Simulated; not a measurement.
# TiO2: single-point calculation

TiO2 (6 atoms in the cell), computed with DFT r2SCAN+U, scalar-relativistic, plane waves, PAW, Ueff = 4 eV on Ti d, spin-polarised.

The structure derives from a Materials Project entry. Figures and captions count atoms from 1; the log counts them from 0 in places.

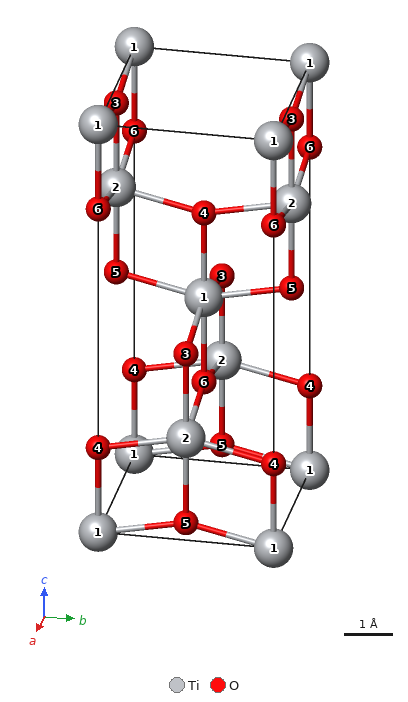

The input geometry (ball-and-stick view of the cell 2 times as large as that of the calculation, set on its symmetry axes, seen at an oblique angle; atoms are numbered from 1 in the order of the input). An atom can appear more than once, as a periodic image. Near neighbours in the periodic cell (some may lie outside the picture): Ti has 6 O at 1.94 to 1.99 Å; O has 3 Ti at 1.94 to 1.99 Å.

### Input file
```yaml
crystal:
  lattice:
    - [-1.89126984, 1.89126984, 4.8075107874]
    - [1.89126984, -1.89126984, 4.8075107874]
    - [1.89126984, 1.89126984, -4.8075107874]
  atoms:
    - { symbol: Ti, position: [0.0, 0.0, 0.0], spin: 1.0 }
    - { symbol: Ti, position: [0.75, 0.25, 0.5], spin: 1.0 }
    - { symbol: O, position: [0.95715212, 0.45715212, 0.5] }
    - { symbol: O, position: [0.20715212, 0.20715212, 0.0] }
    - { symbol: O, position: [0.54284788, 0.04284788, 0.5] }
    - { symbol: O, position: [0.79284788, 0.79284788, 0.0] }
basis:
  ecutwfc: 500
kpoints:
  mp_grid: { grid: [6, 6, 6] }
hamiltonian:
  xc: r2scan
  hubbard: { sites: [{ species: Ti, l: d, u_eff: 4.0 }] }
scf:
  occupations: { method: gaussian, width: 0.1 }
  lower_state_search: "off"
output:
  forces: true
  stress: true
  eigenvalues: true
  populations: true
magnetization:
  spin_polarized: true
```

Machine: 2 threads of Oxide Virtual Turin-like (Zen 5), 32 GiB of memory available, shared host.

Launch command:
```bash
dft run input.yaml --threads 2 --pin off --max-ram 5120MiB --backend cpu --events-out ev --progress --plain --runs-dir out
```

### Output
```
basis.fft_grid_basis auto: the FFT boxes are laid along the combinations [[1, 0, 1], [0, 1, 1], [0, 0, 1]] of the cell's own vectors, 3.783, 3.783 and 5.501 Å long. The dense box has 30×30×45 points. Along the cell's own vectors, as sized, it would have 45×45×45, 2.25 times as many. Of the 16 symmetry operations that the crystal satisfies within crystal.symmetry.tolerance (time reversal apart; of a slab, those that keep its plane) the dense box along the cell's own vectors carries 16, and the one as laid loses 12 of those. basis.fft_grid_basis: typed keeps the cell's own vectors: state it where this run's energies or levels are differenced outside the engine with another run's, or held beside a run that keeps those vectors.
Ti: projections on atomic orbitals take those of the free atom [Ne] 3s2 3p6 3d2 4s2, of charge +0.00 (hamiltonian.pseudopotentials.projection_atoms); the dataset's partial waves leave at most 4.1e-7 of an orbital's norm unspanned inside its sphere
O: projections on atomic orbitals take those of the free atom [He] 2s2 2p4, of charge +0.00 (hamiltonian.pseudopotentials.projection_atoms); the dataset's partial waves leave at most 1.9e-8 of an orbital's norm unspanned inside its sphere
Engine: dft, x86_64-unknown-linux-gnu
Pseudopotentials: kind: paw
Pseudopotential: Ti, paw, valence charge 12, recommended cutoff 500 eV (meta_gga), Ti.paw
Pseudopotential: O, paw, valence charge 6, recommended cutoff 500 eV (meta_gga), O.paw
Functional definition: r2SCAN
  parameter k0 = 0.174
  parameter k1 = 0.065
  parameter a1 = 4.9479
  exchange = r2scan_x(k0 = k0, k1 = k1, a1 = a1)
  correlation = r2scan_c
Crystal: 6 atoms, lattice volume = 68.784 Å³
Basis set: ecut = 500 eV, 1701 PW (Γ), FFT grids on a1+a3, a2+a3, a3, exchange–correlation on 120×120×180 points (64 copies of the dense FFT grid, shifted against one another)
Bands: 31, of which v1, the nominal top of the filled ones, is band 24 counted from 1 (23 counted from 0)
Symmetry: 16 space group operations
Space group: I41/amd (ITA 141), of the structure as read, at distance tolerance 4.1e-5 Å
Magnetic group: BNS 141.551 (UNI 1211), of the structure as read, at distance tolerance 4.1e-5 Å
k-points: 30 of 216
Non-local potential: Ti, projectors of the file, l = 0: 3, l = 1: 2, l = 2: 3, l = 3: 1
Non-local potential: O, projectors of the file, l = 0: 2, l = 1: 2, l = 2: 1
PAW form: soft (Blöchl's): semilocal exchange-correlation on the pseudo side does not see the compensation charge
PAW frozen core: Ti, regenerated for the run's functional (the file was generated under x = pbe(κ = 0.804, μ = 0.2195149727645171), c = pbe(β = 0.06672455060314922))
PAW frozen core: O, regenerated for the run's functional (the file was generated under x = pbe(κ = 0.804, μ = 0.2195149727645171), c = pbe(β = 0.06672455060314922))
PAW one-centre angular grid: Ti, 590 points (default); XC on 160 Gauss nodes
PAW one-centre angular grid: O, 302 points (default); XC on 160 Gauss nodes
Initial density: superposition of atomic densities (chi_scale 0.1, normalization cell, long waves kept (reshape's long-wave potential 0.00 eV rms))
Starting moments: Σ|m| = 2 μB on 2 of 6 sites
Initial wavefunctions: pseudopotential atomic-orbital guess
Functional: x = r2scan, c = r2scan; τ floored in thin density (d = 2e-4 eV/Å³)
SCF iter   1: F=-7281.859600 eV  HF=-7286.231800 eV  |F-HF|=4.37e0  |Δ(HF+E_count)|=         —  Δρ=7.32e-2 (↑7.32e-2 ↓5.87e-2)  dr2=7.88e0  dr2_τ=3.21e-1  dr2_m=1.10e0  M=0.000 μB ∫|m|=0.672 μB  β_m=0.30  ethr=3.10e-3  ⟨swp⟩=5.1  Hψ=7789  notcnv=0
preconditioner: auto → none  [insulator: Δε(μ)=3.437 eV  Ē_g=12.012 eV  σ=0.100 eV  W_gap=1.00  n_scr=14 (ndim 8)  ℏωp=25.3 eV  f_vac=0.000  D(μ)=0.00/eV (n_scr^D=0)  ε∞_Penn≈5.4]
SCF iter   2: F=-7285.812574 eV  HF=-7285.423562 eV  |F-HF|=3.89e-1  |Δ(HF+E_count)|=   8.08e-1  Δρ=3.94e-2 (↑3.16e-2 ↓3.94e-2)  dr2=8.33e-1  dr2_τ=9.80e-2  dr2_m=4.73e-1  M=0.000 μB ∫|m|=0.862 μB  β_m=0.30  ethr=3.10e-3  ⟨swp⟩=3.3  Hψ=4460  notcnv=0  defer=75  κ⁻¹=1.0e0(r=1)
SCF iter   3: F=-7286.054595 eV  HF=-7285.729168 eV  |F-HF|=3.25e-1  |Δ(HF+E_count)|=   3.06e-1  Δρ=2.56e-2 (↑2.56e-2 ↓2.53e-2)  dr2=3.31e-1  dr2_τ=1.20e-2  dr2_m=2.80e-1  M=0.000 μB ∫|m|=0.683 μB  β_m=0.30  ethr=1.73e-3  ⟨swp⟩=2.0  Hψ=2720  notcnv=0  defer=75  κ⁻¹=1.4e-2(r=2)
SCF iter   4: F=-7286.110343 eV  HF=-7285.978259 eV  |F-HF|=1.32e-1  |Δ(HF+E_count)|=   2.49e-1  Δρ=1.77e-2 (↑1.66e-2 ↓1.77e-2)  dr2=3.88e-2  dr2_τ=5.47e-3  dr2_m=1.62e-1  M=0.000 μB ∫|m|=0.565 μB  β_m=0.30  ethr=6.90e-4  ⟨swp⟩=2.0  Hψ=3353  notcnv=0  defer=75  κ⁻¹=9.0e-4(r=3)
SCF iter   5: F=-7286.133462 eV  HF=-7286.062743 eV  |F-HF|=7.07e-2  |Δ(HF+E_count)|=   8.45e-2  Δρ=1.38e-2 (↑1.38e-2 ↓1.14e-2)  dr2=1.33e-2  dr2_τ=2.32e-3  dr2_m=9.78e-2  M=0.000 μB ∫|m|=0.464 μB  β_m=0.30  ethr=8.09e-5  ⟨swp⟩=2.1  Hψ=3376  notcnv=0  defer=75  κ⁻¹=2.6e-5(r=4)
SCF iter   6: F=-7286.151397 eV  HF=-7286.103808 eV  |F-HF|=4.76e-2  |Δ(HF+E_count)|=   4.11e-2  Δρ=1.00e-2 (↑9.08e-3 ↓1.00e-2)  dr2=9.25e-4  dr2_τ=1.17e-3  dr2_m=5.74e-2  M=0.000 μB ∫|m|=0.400 μB  β_m=0.30  ethr=2.78e-5  ⟨swp⟩=2.1  Hψ=3429  notcnv=0  defer=80  κ⁻¹=3.1e-6(r=5)
SCF iter   7: F=-7286.158652 eV  HF=-7286.129374 eV  |F-HF|=2.93e-2  |Δ(HF+E_count)|=   2.56e-2  Δρ=7.57e-3 (↑7.45e-3 ↓7.57e-3)  dr2=1.30e-4  dr2_τ=6.54e-4  dr2_m=3.55e-2  M=0.000 μB ∫|m|=0.339 μB  β_m=0.30  ethr=1.93e-6  ⟨swp⟩=2.1  Hψ=3385  notcnv=0  defer=80
Mixer restart at iter 7: flushing history
spin-set hold released at iteration 7 (site moments contracting): the magnetisation degrees of freedom join the quasi-Newton model from the next iteration; the mixer history was flushed
SCF iter   8: F=-7286.163290 eV  HF=-7286.145000 eV  |F-HF|=1.83e-2  |Δ(HF+E_count)|=   1.56e-2  Δρ=6.03e-3 (↑6.03e-3 ↓5.92e-3)  dr2=1.70e-5  dr2_τ=4.09e-4  dr2_m=2.25e-2  M=0.000 μB ∫|m|=0.287 μB  β_m=0.30  ethr=2.71e-7  ⟨swp⟩=3.0  Hψ=3803  notcnv=0  defer=80  κ⁻¹=1.0e0(r=1)
SCF iter   9: F=-7286.172376 eV  HF=-7286.171056 eV  |F-HF|=1.32e-3  |Δ(HF+E_count)|=   2.61e-2  Δρ=2.21e-3 (↑1.83e-3 ↓2.21e-3)  dr2=1.90e-4  dr2_τ=6.86e-5  dr2_m=2.52e-3  M=0.000 μB ∫|m|=0.110 μB  β_m=0.30  ethr=3.55e-8  ⟨swp⟩=4.5  Hψ=5658  notcnv=0  defer=80  κ⁻¹=8.8e-3(r=2)
SCF iter  10: F=-7286.173060 eV  HF=-7286.172160 eV  |F-HF|=9.00e-4  |Δ(HF+E_count)|=   1.10e-3  Δρ=1.68e-3 (↑1.68e-3 ↓1.52e-3)  dr2=3.77e-5  dr2_τ=3.67e-5  dr2_m=1.60e-3  M=0.000 μB ∫|m|=0.082 μB  β_m=0.30  ethr=3.55e-8  ⟨swp⟩=3.0  Hψ=3908  notcnv=0  defer=80  κ⁻¹=3.3e-3(r=3)
SCF iter  11: F=-7286.173780 eV  HF=-7286.173753 eV  |F-HF|=2.70e-5  |Δ(HF+E_count)|=   1.59e-3  Δρ=3.08e-4 (↑3.04e-4 ↓3.08e-4)  dr2=3.17e-5  dr2_τ=2.35e-6  dr2_m=4.60e-5  M=0.000 μB ∫|m|=0.016 μB  β_m=0.30  ethr=3.55e-8  ⟨swp⟩=3.9  Hψ=4380  notcnv=0  defer=80  κ⁻¹=3.3e-4(r=4)
SCF iter  12: F=-7286.173818 eV  HF=-7286.173803 eV  |F-HF|=1.44e-5  |Δ(HF+E_count)|=   5.03e-5  Δρ=1.71e-4 (↑1.38e-4 ↓1.71e-4)  dr2=1.01e-5  dr2_τ=4.70e-7  dr2_m=8.30e-6  M=0.000 μB ∫|m|=0.006 μB  β_m=0.30  ethr=3.55e-8  ⟨swp⟩=3.0  Hψ=3328  notcnv=0  defer=80  κ⁻¹=2.9e-4(r=5)
SCF iter  13: F=-7286.173824 eV  HF=-7286.173822 eV  |F-HF|=2.62e-6  |Δ(HF+E_count)|=   1.83e-5  Δρ=6.47e-5 (↑6.47e-5 ↓4.74e-5)  dr2=1.12e-6  dr2_τ=4.79e-8  dr2_m=1.13e-6  M=0.000 μB ∫|m|=0.001 μB  β_m=0.30  ethr=2.11e-8  ⟨swp⟩=2.5  Hψ=3121  notcnv=0  defer=80  κ⁻¹=1.2e-5(r=6)
iter 14 did not close the SCF: its close was put off for a magnetic moment that had not settled (scf_convergence_deferred on its scf_iter line)
SCF iter  14: F=-7286.173825 eV  HF=-7286.173825 eV  |F-HF|=1.49e-7  |Δ(HF+E_count)|=   3.15e-6  Δρ=1.79e-5 (↑1.79e-5 ↓1.14e-5)  dr2=9.89e-8  dr2_τ=6.87e-9  dr2_m=9.09e-8  M=0.000 μB ∫|m|=0.000 μB  β_m=0.30  ethr=2.08e-10  ⟨swp⟩=8.6  Hψ=9017  notcnv=0  κ⁻¹=3.3e-6(r=7)
iter 15 did not close the SCF: its close was put off for a magnetic moment that had not settled (scf_convergence_deferred on its scf_iter line)
SCF iter  15: F=-7286.173825 eV  HF=-7286.173825 eV  |F-HF|=1.95e-8  |Δ(HF+E_count)|=   2.15e-7  Δρ=4.56e-6 (↑4.29e-6 ↓4.56e-6)  dr2=9.30e-9  dr2_τ=4.53e-10  dr2_m=9.32e-9  M=0.000 μB ∫|m|=0.000 μB  β_m=0.30  ethr=2.06e-10  ⟨swp⟩=2.6  Hψ=6752  notcnv=0  κ⁻¹=2.3e-7(r=8)
iter 16 did not close the SCF: its close was put off for a magnetic moment that had not settled (scf_convergence_deferred on its scf_iter line)
SCF iter  16: F=-7286.173825 eV  HF=-7286.173825 eV  |F-HF|=2.64e-9  |Δ(HF+E_count)|=   2.35e-8  Δρ=1.56e-6 (↑1.46e-6 ↓1.56e-6)  dr2=4.32e-10  dr2_τ=6.17e-11  dr2_m=1.24e-9  M=0.000 μB ∫|m|=0.000 μB  β_m=0.30  ethr=1.94e-11  ⟨swp⟩=1.9  Hψ=6059  notcnv=0  κ⁻¹=3.4e-8(r=8)
iter 17 did not close the SCF: its close was put off for a magnetic moment that had not settled (scf_convergence_deferred on its scf_iter line)
SCF iter  17: F=-7286.173825 eV  HF=-7286.173825 eV  |F-HF|=7.08e-10  |Δ(HF+E_count)|=   2.59e-9  Δρ=8.47e-7 (↑8.16e-7 ↓8.47e-7)  dr2=1.57e-10  dr2_τ=1.56e-11  dr2_m=3.76e-10  M=0.000 μB ∫|m|=0.000 μB  β_m=0.30  ethr=1.00e-12  ⟨swp⟩=1.0  Hψ=5556  notcnv=0  κ⁻¹=1.3e-7(r=8)
SCF iter  18: F=-7286.173825 eV  HF=-7286.173825 eV  |F-HF|=2.46e-11  |Δ(HF+E_count)|=  9.64e-10  Δρ=2.22e-7 (↑2.22e-7 ↓1.73e-7)  dr2=1.54e-11  dr2_τ=6.75e-13  dr2_m=1.59e-11  M=0.000 μB ∫|m|=0.000 μB  ethr=1.00e-12  ⟨swp⟩=1.0  Hψ=5316  notcnv=0
WARN: the starting moments were not kept: the SCF closed with an absolute magnetisation of 4.5e-6 μB, where they sum to 2 μB in size (2 sites). That is at most 0.1 of that sum. Measured as dr2_m measures the in/out step, that magnetisation stands 3.9e-12 eV from none, at or under the dr2_threshold of 1.0e-7 eV: it is no larger than a step whose dr2_m would equal this threshold. The system may hold no moment; this SCF shows only that its start led to no more than that. To try another start: raise the starting moments (crystal.atoms[].spin, magnetization.per_species, magnetization.initial_magnetization, or on a non-collinear deck that types none of these the spinor_matrix: blocks that start its atoms; where the total moment is fixed, keep their sum and leave initial_magnetization as it is; typed ones take the place of any that the run laid by itself, positive ones on a crystal's lanthanoids without a Hubbard term where scf.initial_density.shell_occupations: [] is typed) or, if the notice of its spin-set hold's release reads "site moments contracting" or "site moments show no strong build", lengthen the hold (scf.mixing.spin_hold: { on: { confirm: 4 } }). Each may lead to a state that holds a moment. A second SCF, from the converged charge density, with the starting moments and any scf.initial_density.shell_occupations laid on it anew, would have followed, and was not run: the deck does not ask for one (magnetization.retry_lost_moments is false, the default). To let it run, set magnetization.retry_lost_moments: true and run the deck again, where that key's refused combinations let it; where memory then withholds it, that run's warning says so.
SCF 1 converged in 18 iterations: F = -7286.173825 eV  dr2 = 1.54e-11
  greatest PAW one-centre occupation: 1.000 electrons in one spin orbital (limit 2), on the Ti atom at site 1 (counted from 0), in its partial waves of l = 0
```

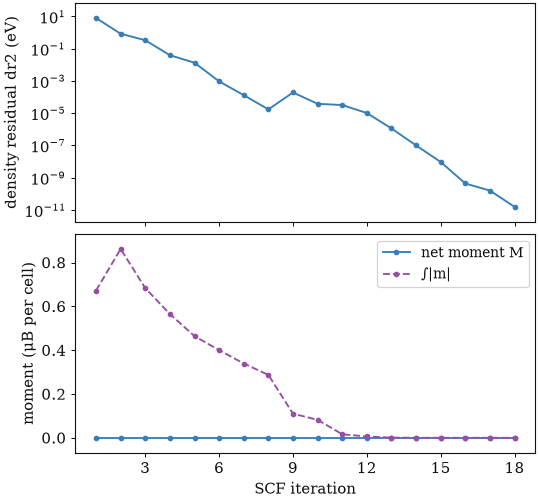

Convergence of the self-consistent field: density residual dr2 and magnetic moment against the SCF iteration. The residual comes down, with one marked jump up, by a factor of about 10, at step 9. The net moment stays at 0.0 μB per cell, and ∫|m| falls to zero.

```
this state was not tested for a lower state beside it, because the mixer in use, unlike msr1, does not test its closes by its own steps (another_mixer; see scf.mixing.algorithm and scf.lower_state_search)
SCF converged after 18 iterations
Magnetization: 0.0000 μB (24.0000 up, 24.0000 down)
Absolute magnetization: 0.0000 μB (∫|ρ↑−ρ↓|, with the PAW one-centre terms)
Spin contamination: 0.0000 ħ² per cell (⟨S²⟩ above its minimum at these occupations)
Per-site moments (μB) at R_I (Å): [(-5.598904077858262e-7, 0.7984440017511362), (-5.598904078547091e-7, 0.7984440017511362), (4.10214490516772e-7, 0.7984440017511362), (4.102144907441459e-7, 0.7984440017511362), (4.102144905214706e-7, 0.7984440017511362), (4.102144906076619e-7, 0.7984440017511362)]
Free energy (F): -7286.173825 eV
Harris-Foulkes:  -7286.173825 eV  (|F-HF|=2.46e-11)
Internal energy: -7286.173825 eV  (E = F + TS)
E sigma→0 (E₀):  -7286.173825 eV
Fermi energy:    8.667161 eV
--- Per-component energies (eV) ---
  E_band       = -512.916581
  E_kinetic    = 1251.758926
  E_local      = -3570.924095  (includes V_loc(G=0)·N_el)
  E_nonlocal   = 189.174994
  E_hartree    = 1378.485555
  E_xc         = -483.519577
  E_vxc        = -694.284137  (∫ρ·V_xc dr)
  E_hubbard    = 6.266970  (on-site DFT+U / exact-exchange correction)
  E_vhub       = 4.442682  (the Hubbard potential's part of the band-sum identity)
  E_paw        = -2746.211253  (= ΣΔE_a)
  E_vpaw       = -495.891606  (= ΣTr[D̂ρ^β])
  E_aug_tail   = 0.004400  (compensation charges beyond the density's cutoff)
  E_vtau       = 45.831163  (kinetic-family band-sum trace: ∫τ·v_τ [+ j·A + Jᵃ·Aᵃ] dr)
  E_ewald      = -3310.575067
  E_core_change = -0.634678  (= ΣΔE_core)
  E_smearing   = -0.000000  (= −TS)
  E_closure    = -0.000000  (closes the sum)
  Σ components = -7286.173825   (vs F -7286.173825, Δ=0.00e0)
--- Forces (eV/Å), atoms counted from 1 ---
  atom   1  Ti     0.00000000    -0.00000000     0.00000000
  atom   2  Ti    -0.00000000     0.00000000    -0.00000000
  atom   3  O     -0.00000000    -0.00000000    -0.07411946
  atom   4  O      0.00000000    -0.00000000    -0.07411946
  atom   5  O     -0.00000000    -0.00000000     0.07411946
  atom   6  O      0.00000000    -0.00000000     0.07411946
  max |Σ_I F_I| component: 2.78e-17 eV/Å
--- Stress (GPa, compression-positive) ---
        2.691520      -0.000000       0.000000
       -0.000000       2.691520      -0.000000
        0.000000      -0.000000       1.360121
  P = ⅓ Tr σ = 2.2477 GPa (22.477 kbar)
--- Band table (eV; the first three rows and the last of 60) ---
  k-point 0 ↑: bands = ["-52.5119", "-52.4560", "-27.8342", "-27.6130", "-27.6130", "-27.5497", "-27.5497", "-27.4744", "-11.6013", "-10.4384", "-10.3852", "-9.9835", "3.1028", "3.3068", "3.3068", "3.5086", "4.9792", "5.0541", "5.0541", "6.2677", "6.3427", "6.3427", "6.6574", "6.6574", "10.2383", "10.8910", "11.9321", "11.9321", "11.9900", "11.9900", "12.3556"]
  k-point 1 ↑: bands = ["-52.5066", "-52.4592", "-27.8314", "-27.6558", "-27.6279", "-27.5750", "-27.5494", "-27.4686", "-11.3391", "-10.2996", "-10.2888", "-9.9311", "2.8022", "2.9951", "3.0833", "3.6433", "4.6203", "5.0177", "5.1825", "5.7065", "5.7176", "5.9646", "6.4013", "6.8701", "10.9900", "11.0053", "11.0887", "11.5880", "11.6088", "11.9173", "12.8410"]
  k-point 2 ↑: bands = ["-52.4934", "-52.4671", "-27.8239", "-27.7359", "-27.6552", "-27.6267", "-27.5372", "-27.4774", "-10.7217", "-10.0776", "-10.0738", "-9.8533", "2.3277", "2.6161", "3.0181", "3.7895", "3.9518", "4.2032", "4.2438", "4.4600", "5.0010", "6.1700", "6.5358", "7.0439", "11.0442", "11.1832", "11.4413", "11.6841", "12.0729", "12.3262", "13.2790"]
  k-point 29 ↓: bands = ["-52.4843", "-52.4843", "-27.6581", "-27.6581", "-27.6340", "-27.6340", "-27.5296", "-27.5296", "-11.0098", "-11.0098", "-10.2236", "-10.2236", "3.3153", "3.3153", "3.3557", "3.3557", "5.1558", "5.1558", "5.6588", "5.6588", "5.8020", "5.8020", "6.9859", "6.9859", "10.5549", "10.5549", "11.8084", "11.8084", "12.1829", "12.1829", "12.2220"]
Occupation matrices written to [file]
--- Löwdin populations: 6 sites ---
  site symbol       q [e]    m [muB]
     0     Ti     10.3978    -0.0000
     1     Ti     10.3978    -0.0000
     2      O      6.7533     0.0000
     3      O      6.7533     0.0000
     4      O      6.7533     0.0000
     5      O      6.7533     0.0000
  spilling = 0.003983 (of n_electrons = 48.000000)
```

### File populations.tsv
```
# site	symbol	l	j	q_up	q_dn
# orbitals = lowdin
# n_electrons = 48.000000
# spilling = 0.003983
# projection_atom_Ti: [Ne] 3s2 3p6 3d2 4s2
# projection_atom_O: [He] 2s2 2p4
0	Ti	0_3S	-	0.963815	0.963815
0	Ti	0_4S	-	0.217724	0.217724
0	Ti	1_3P	-	2.992911	2.992911
0	Ti	2_3D	-	1.024436	1.024437
1	Ti	0_3S	-	0.963815	0.963815
1	Ti	0_4S	-	0.217724	0.217724
1	Ti	1_3P	-	2.992911	2.992911
1	Ti	2_3D	-	1.024436	1.024437
2	O	0_2S	-	0.879925	0.879925
2	O	1_2P	-	2.496735	2.496734
3	O	0_2S	-	0.879925	0.879925
3	O	1_2P	-	2.496735	2.496734
4	O	0_2S	-	0.879925	0.879925
4	O	1_2P	-	2.496735	2.496734
5	O	0_2S	-	0.879925	0.879925
5	O	1_2P	-	2.496735	2.496734
```

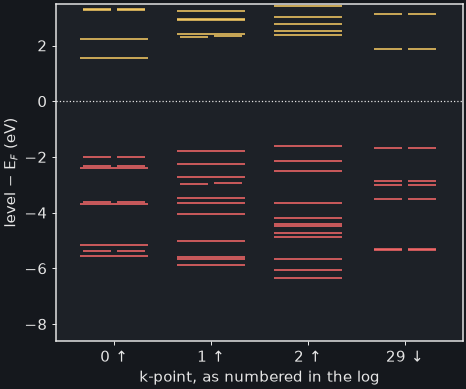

Kohn–Sham levels near the Fermi level (dotted) at the few k-points that the log prints; levels within 0.02 eV of each other stand side by side. Among these points the highest filled and lowest empty levels are 3.19 eV apart; the gap on the full mesh, 3.15 eV, has an edge at a point that isn't printed.

### Key numbers

| quantity | value |
| --- | --- |
| outcome | converged |
| space group (tolerance 0.01 Å) | I4₁/amd (141) |
| electrons treated | 48 |
| free energy | −7286.1738 eV |
| Fermi energy | 8.667 eV |
| gap on the k-point mesh | 3.15 eV |
| net moment of the cell | 0.00 μB |
| integrated absolute moment | 0.00 μB |
| pressure | 2.25 GPa |
| largest force (length of the vector) | 0.074 eV/Å |
| wall time | 28 s (CPU time 52 s) |
| peak memory | 0.71 GiB |

### Remarks

The electronic state found may not be the lowest one. The program warns: some starting moments were not kept; the state was not tested for a lower one.
